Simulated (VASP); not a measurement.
# Band edges against the vacuum: H-terminated Si(111), part 3 of 3

Aim: ionisation energy and electron affinity of H-terminated Si(111), from a slab and a bulk run lined up through core potentials.

VASP 6.6.1, plane waves and PAW; the level of theory is named at each step.

So far, gap on the k-mesh (eV): step 3 (band edges of the bulk) 0.614.

**5. Vacuum level and density of states**

Level of this step: PBE; plane waves and PAW (Si, H) (VASP).

A static run writes the electrostatic potential without exchange and correlation (LVHAR), which is flat in the vacuum and gives the level to count from. The dipole correction cancels the field that unlike faces would set up across the vacuum.

The input, INCAR:

```
SYSTEM = Si3H
PREC = Normal
ENCUT = 320
EDIFF = 1E-06
NELM = 120
ISMEAR = 0
SIGMA = 0.03
LREAL = .FALSE.
ALGO = Fast
GGA = PE
NBANDS = 21
LORBIT = 11
LWAVE = .FALSE.
LCHARG = .TRUE.
KPAR = 4
IDIPOL = 3
LDIPOL = .TRUE.
DIPOL = 0.5 0.5 0.5
LVHAR = .TRUE.
LVACPOTAV = .TRUE.
NEDOS = 1500
```

The input, POSCAR:

```
Si3H
1.0
    3.8669468306      0.0000000000      0.0000000000
    1.9334734153      3.3488741904      0.0000000000
    0.0000000000      0.0000000000     26.0440349481
Si H
6 2
Direct
    0.0000000000      0.0000000000      0.3644563621
    0.3333333300      0.3333333300      0.3938142840
    0.3333333300      0.3333333300      0.4847459216
    0.6666666700      0.6666666700      0.5152540784
    0.6666666700      0.6666666700      0.6061857160
    0.0000000000      0.0000000000      0.6355436379
    0.0000000000      0.0000000000      0.3065824226
    0.0000000000      0.0000000000      0.6934175774
```

The input, KPOINTS:

```
Automatic mesh
0
Gamma
9 9 1
0 0 0
```

The input, KPOINTS_OPT:

```
Line mode
14
Line-mode
Reciprocal
  0.00000000   0.00000000   0.00000000 GAMMA
  0.00000000  -0.50000000   0.00000000 M

  0.00000000  -0.50000000   0.00000000 M
  0.33333333  -0.33333333   0.00000000 K

  0.33333333  -0.33333333   0.00000000 K
  0.00000000   0.00000000   0.00000000 GAMMA
```

The projector-augmented-wave data sets are Si and H (PBE family, release 64).

Command:

```console
> mpirun -np 4 vasp_std
```

The program printed:

```text
[... set-up lines as in an earlier step ...]
 entering main loop
       N       E                     dE             d eps       ncg     rms          rms(c)
DAV:   1     0.865121306813E+02    0.86512E+02   -0.67623E+03   504   0.614E+02
DAV:   2    -0.322802037402E+02   -0.11879E+03   -0.11631E+03   735   0.141E+02
DAV:   3    -0.399978259573E+02   -0.77176E+01   -0.76524E+01   607   0.375E+01
DAV:   4    -0.402135890019E+02   -0.21576E+00   -0.21556E+00   812   0.782E+00
DAV:   5    -0.402180666028E+02   -0.44776E-02   -0.44775E-02   780   0.963E-01    0.966E+00
RMM:   6    -0.394778376382E+02    0.74023E+00   -0.34744E-01   514   0.238E+00    0.575E+00
RMM:   7    -0.391216638690E+02    0.35617E+00   -0.95950E-01   612   0.413E+00    0.587E-01
RMM:   8    -0.391143078924E+02    0.73560E-02   -0.82750E-02   605   0.135E+00    0.234E-01
RMM:   9    -0.391133983626E+02    0.90953E-03   -0.17777E-02   632   0.652E-01    0.191E-01
RMM:  10    -0.391127631522E+02    0.63521E-03   -0.49091E-03   656   0.351E-01    0.114E-01
RMM:  11    -0.391122978517E+02    0.46530E-03   -0.26814E-03   650   0.214E-01    0.445E-02
RMM:  12    -0.391124380318E+02   -0.14018E-03   -0.59298E-04   676   0.118E-01    0.255E-02
RMM:  13    -0.391131127550E+02   -0.67472E-03   -0.27162E-04   621   0.756E-02    0.197E-02
RMM:  14    -0.391132743027E+02   -0.16155E-03   -0.11354E-04   657   0.448E-02    0.683E-03
RMM:  15    -0.391134669295E+02   -0.19263E-03   -0.22844E-05   609   0.251E-02    0.425E-03
RMM:  16    -0.391135419250E+02   -0.74996E-04   -0.12293E-05   602   0.164E-02    0.156E-03
RMM:  17    -0.391135895407E+02   -0.47616E-04   -0.53835E-06   547   0.100E-02    0.123E-03
RMM:  18    -0.391136050786E+02   -0.15538E-04   -0.20504E-06   493   0.607E-03    0.959E-04
RMM:  19    -0.391136217592E+02   -0.16681E-04   -0.12178E-06   508   0.402E-03    0.621E-04
RMM:  20    -0.391136262655E+02   -0.45063E-05   -0.34840E-07   423   0.240E-03    0.365E-04
RMM:  21    -0.391136303725E+02   -0.41070E-05   -0.14587E-07   369   0.168E-03    0.378E-04
RMM:  22    -0.391136307268E+02   -0.35430E-06   -0.30274E-08   235   0.125E-03
 -----------------------------------------------------------------------------
|                                                                             |
|           W    W    AA    RRRRR   N    N  II  N    N   GGGG   !!!           |
|           W    W   A  A   R    R  NN   N  II  NN   N  G    G  !!!           |
|           W    W  A    A  R    R  N N  N  II  N N  N  G       !!!           |
|           W WW W  AAAAAA  RRRRR   N  N N  II  N  N N  G  GGG   !            |
|           WW  WW  A    A  R   R   N   NN  II  N   NN  G    G                |
|           W    W  A    A  R    R  N    N  II  N    N   GGGG   !!!           |
|                                                                             |
|     Did not find any points to average over, which means that no vacuum     |
|     field-free region was found. Please increase the size of  your cell     |
|     in the dimension of the dipole correction to obtain accurate            |
|     workfunction values.                                                    |
|                                                                             |
 -----------------------------------------------------------------------------

   1 F= -.39113631E+02 E0= -.39113631E+02  d E =-.865389E-11
 Start KPOINTS_OPT (optional k-point list driver)
k-point batch [1-12\42]
       N       E                     dE             ncg
DAV:   1    -0.320778220947E+03   -0.31214E+04      504
DAV:   2    -0.159581674038E+04   -0.12750E+04      725
DAV:   3    -0.169459833006E+04   -0.98782E+02      620
DAV:   4    -0.169765789383E+04   -0.30596E+01      841
DAV:   5    -0.169768601844E+04   -0.28125E-01      777
DAV:   6    -0.169768708239E+04   -0.10639E-02      849
DAV:   7    -0.169768715255E+04   -0.70157E-04      761
DAV:   8    -0.169768715752E+04   -0.49745E-05      753
DAV:   9    -0.169768715801E+04   -0.48421E-06      534
[...]
k-point batch [37-42\42]
       N       E                     dE             ncg
DAV:   1     0.277831441099E+04   -0.48728E+03      252
DAV:   2     0.215458684713E+04   -0.62373E+03      372
DAV:   3     0.210189949797E+04   -0.52687E+02      313
DAV:   4     0.210025250766E+04   -0.16470E+01      432
DAV:   5     0.210022600202E+04   -0.26506E-01      404
DAV:   6     0.210022541578E+04   -0.58623E-03      456
DAV:   7     0.210022538146E+04   -0.34326E-04      390
DAV:   8     0.210022537752E+04   -0.39405E-05      448
DAV:   9     0.210022537738E+04   -0.13242E-06      294
```

The job ended after 20 s (4 MPI ranks of Intel Xeon 6975P-C (Granite Rapids), shared host; peak memory 0.9 GiB; 67 s of CPU time).

From OUTCAR (step 5):

```text
   NELECT =      26.0000    total number of electrons

 dipolmoment           0.000000      0.000000     -0.000000 electrons x Angstroem

 E-fermi :  -0.8675

 k-point     1 :       0.0000    0.0000    0.0000
  band No.  band energies     occupation
    ...
      9      -1.8422      2.00000
     10      -1.4521      2.00000
     11      -1.4521      2.00000
     12      -0.9937      2.00000
     13      -0.9937      2.00000
     14       0.7750      0.00000
     15       1.1310      0.00000
     16       1.5850      0.00000
     17       2.1239      0.00000
     18       2.1239      0.00000
    ...

  Total       -0.1868480     -0.1868480     -0.6690824      0.0000000     -0.0000000      0.0000000
  in kB       -0.8876133     -0.8876133     -3.1784463      0.0000000     -0.0000000      0.0000000
  external PRESSURE =      -1.6512243 kB  Pullay stress =       0.0000000 kB

 POSITION                                       TOTAL-FORCE (eV/Angst)
 -----------------------------------------------------------------------------------
      0.00000      0.00000      9.49191        -0.000000      0.000000      0.000358
      1.93347      1.11629     10.25651        -0.000000      0.000000      0.012610
      1.93347      1.11629     12.62474         0.000000     -0.000000     -0.001771
      3.86695      2.23258     13.41930         0.000000     -0.000000      0.001771
      3.86695      2.23258     15.78752        -0.000000      0.000000     -0.012610
      0.00000      0.00000     16.55212        -0.000000      0.000000     -0.000358
      0.00000      0.00000      7.98464        -0.000000     -0.000000      0.028924
      0.00000      0.00000     18.05939         0.000000      0.000000     -0.028924
 -----------------------------------------------------------------------------------
    total drift:                                0.000000     -0.000000      0.000000

  FREE ENERGIE OF THE ION-ELECTRON SYSTEM (eV)
  ---------------------------------------------------
  free  energy   TOTEN  =       -39.1136307268 eV

  energy  without entropy=      -39.1136307268  energy(sigma->0) =      -39.11363073

 vacuum level on the upper side and lower side of the slab         3.831         3.831

[... 7 parts as in an earlier step ...]

[... 10 further parts left out ...]
```

Numbers from this step:

- electronic cycles: 22
- Fermi energy: -0.8675 eV
- least gap on mesh and path: 1.153 eV
- least direct gap on mesh and path: 1.769 eV
- vacuum levels: 3.831, 3.831 eV
- ionisation potentials of the upper and lower face: 4.825, 4.825 eV
- electron affinities of the upper and lower face: 3.672, 3.672 eV

Electronic bands along the path, in eV, zero at the valence-band top; v1 is the highest filled band, c1 the lowest empty one:

| point | v4 | v3 | v2 | v1 | c1 | c2 | c3 | c4 |
| --- | --- | --- | --- | --- | --- | --- | --- | --- |
| Γ | -0.46 | -0.46 | 0.00 | 0.00 | 1.77 | 2.12 | 2.58 | 3.12 |
| M | -2.42 | -1.88 | -1.78 | -1.26 | 1.15 | 1.77 | 1.82 | 2.15 |
| K | -3.51 | -2.91 | -2.19 | -2.19 | 2.50 | 2.64 | 2.64 | 4.57 |
| Γ | -0.46 | -0.46 | 0.00 | 0.00 | 1.77 | 2.12 | 2.58 | 3.12 |

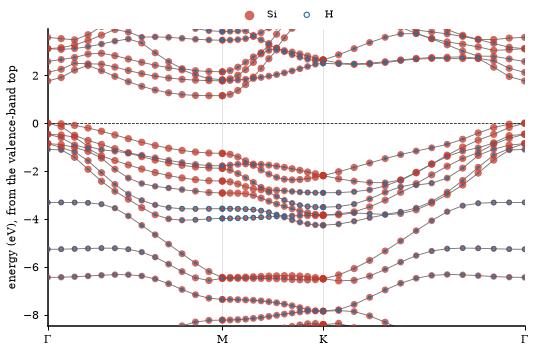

Electronic bands along the path; dots are coloured as in the legend, and their area grows with the weight.

Zero at the Fermi level. The planar average of the electrostatic potential by height:

```
height (Å)  planar average of the electrostatic potential (eV)
         0                                                4.70
         2                                                4.70
         4                                                4.70
         6                                                4.69
         8                                                2.77
        10                                               -13.2
        12                                               -1.68
        14                                               -2.37
        16                                               -13.0
        18                                                2.72
        20                                                4.69
        22                                                4.70
        24                                                4.70
```

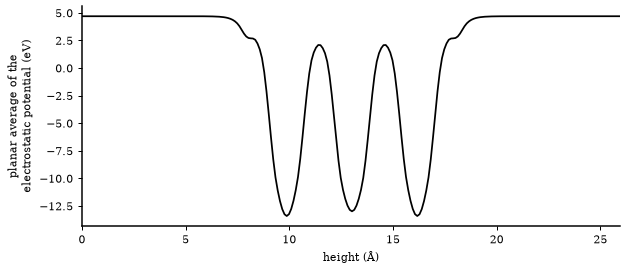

Planar average of the electrostatic potential, plotted against height.

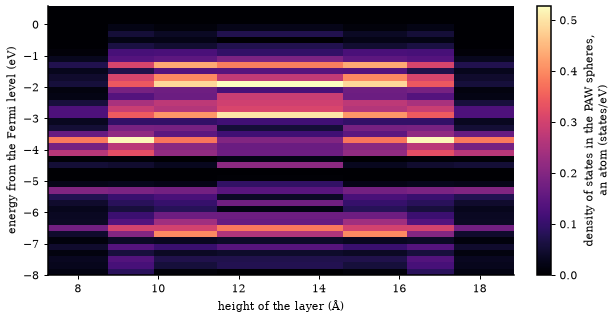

Density of states in the PAW spheres, an atom over height of the layer and energy from the Fermi level.

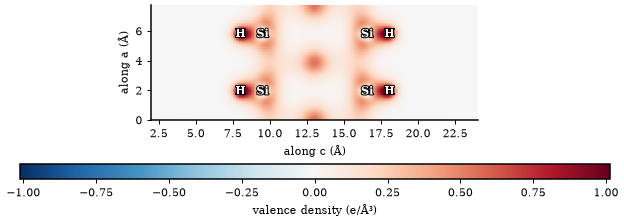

Valence density in the ca plane at fractional y = 0.000, with atoms of Si and H within 0.2 Å of it. It is the smooth field of the valence electrons, not physical close to the nuclei. The map starts off the cell's origin, so that atoms lie inside it. The far vacuum is left out of the map.

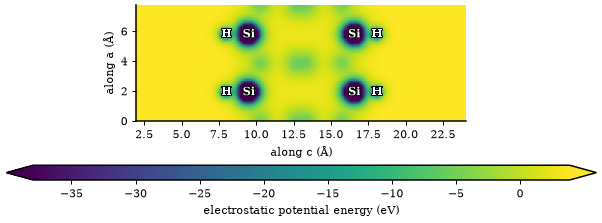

Electrostatic potential energy in the ca plane at fractional y = 0.000, with atoms of Si and H within 0.2 Å of it. With pseudopotentials it is smooth inside the atoms' cores, unlike the true potential. The map starts off the cell's origin, so that atoms lie inside it. The far vacuum is left out of the map.

The map of layer states is cut here 0.5 eV above the Fermi level, so it leaves out the states above that.

The vacuum level lies 4.82 eV above the highest filled level at the upper face; both faces agree, as the slab has next to no dipole.

The program found no field-free point at its default tolerance, but its printed level agrees with the flat part of the planar average.

**6. Lining up bulk and slab**

This step: band edges against the vacuum, PBE; plane waves and PAW (VASP 6.6.1).

No new run; the numbers come from the runs before.

Numbers from this step:

| Item | Value |
| --- | --- |
| ionisation energy | 4.607 eV |
| offset spread | 0.07900 eV |
| bulk gap | 0.6138 eV |
| slab gap | 1.153 eV |
| electron affinity | 3.993 eV |

The averaged core potentials of the four middle atoms lie -6.393 eV from those of the bulk run. The bulk valence top (5.617 eV), moved by that offset, is taken from the upper vacuum level (3.831 eV).

**7. Summary of results**

```
ionisation energy : 4.61 eV
electron affinity : 3.99 eV
```

**Reading.** The bulk valence-band top lies 4.61 eV below the vacuum of H-terminated Si(111), and the conduction-band bottom 3.99 eV. The slab's least gap is 1.15 eV, against 0.61 eV in the bulk. Confinement widens it, surface states can narrow it, and the two gaps need not lie at the same wave vector; the faces' own affinities count to the slab's lowest empty state. The offsets of the four middle atoms spread by 0.08 eV; a shift common to all four would not show in it. The slab is too thin to have an interior: the atoms used for the line-up lie at or next to its faces. The bulk edges are read on a mesh, so a band minimum between its points makes the gap too large and the affinity too small. One thickness was run. Semilocal band edges put the valence top too high and the gap too small.

Comparison with the measured values:

```
                         quantity  measured              PBE
band gap (gap on the k-mesh) (eV)      1.12  0.61 (-0.51 eV)
```

Measured values from pmc:6179974 (2018).

How well it matches: The band gap is off by -0.51 eV. Local and semilocal functionals usually give gaps below the measured ones. The computed gap is read on a k-mesh, which can miss the band edges. An optical gap can lie under the band gap by the exciton's binding. Zero-point and thermal motion shift the measured gap.

[Lines on the potential files, build, host, timing and source positions are cut from VASP's logs without a mark.]

[Logs are printed without paths, hosts, clocks, repeated set-up lines and the standing remarks that a program may print on its own settings, such as how far it seeks lower states.]

[Hosts, paths, dates, database ids (printed as entryN), source tags and the programs' standing remarks are cut or masked in the printed files.]

[Runs that stopped without an error message from VASP are left out.]

[In band tables of VASP the shares of atoms and orbitals are scaled to a sum of 1 inside the atoms' spheres.]
